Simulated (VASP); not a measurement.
# Electronic density of states of CdGeAs₂

CdGeAs₂, tetragonal, space group I4̄2d (No. 122); a = 5.817 Å and c = 10.799 Å. Computed with RPBE-D3(BJ) in VASP (7 × 7 × 7 k-points). The cell was relaxed with RPBE-D3(BJ). Zero is the top of the valence band.

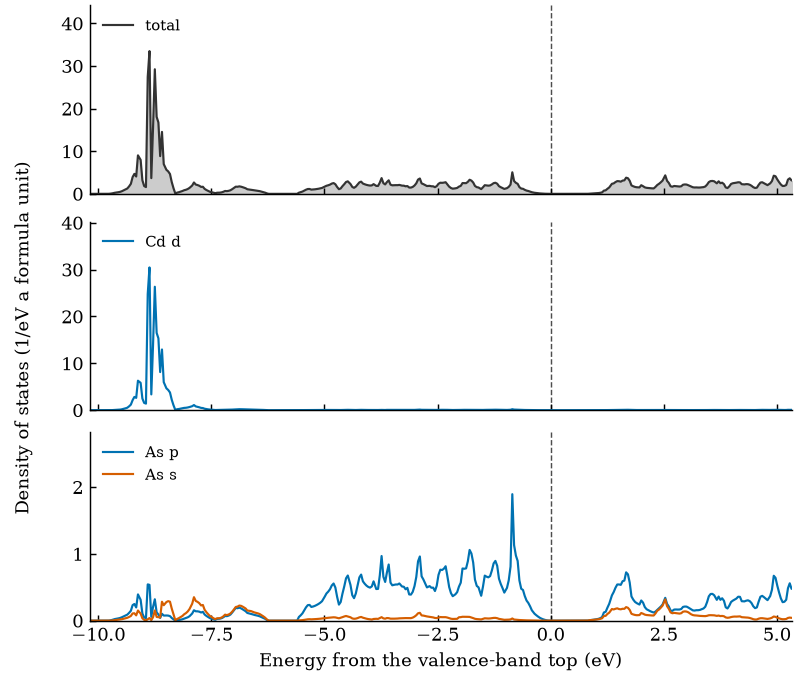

On the mesh of the run the filled and the empty states are 0.33 eV apart. From about −5.6 eV up to zero the filled states follow one another without a break and hold 10 electrons a formula unit. The next group, from −9.7 to −6.3 eV, holds about 11.7 electrons: mostly Cd d (about 75 %). RPBE puts such filled d levels too high, by one to three eV. The run's other about 14.2 electrons a formula unit lie deeper. RPBE as a rule gives too small a gap, so the measured one is probably larger. Just above the gap the states are so sparse that the curve seems empty up to about 1.1 eV. The curves by orbital and the shares of the total count only what lies inside spheres round the atoms; the rest lies between them. Spin–orbit coupling isn't included.

Measured cost: 2.4 min on 4 MPI ranks of Intel Xeon Platinum 8488C (Sapphire Rapids), shared host (VASP, SCF and DOS, RPBE+D3(BJ), CdGeAs2, 8 atoms, k-mesh 7×7×7, cutoff 410 eV).
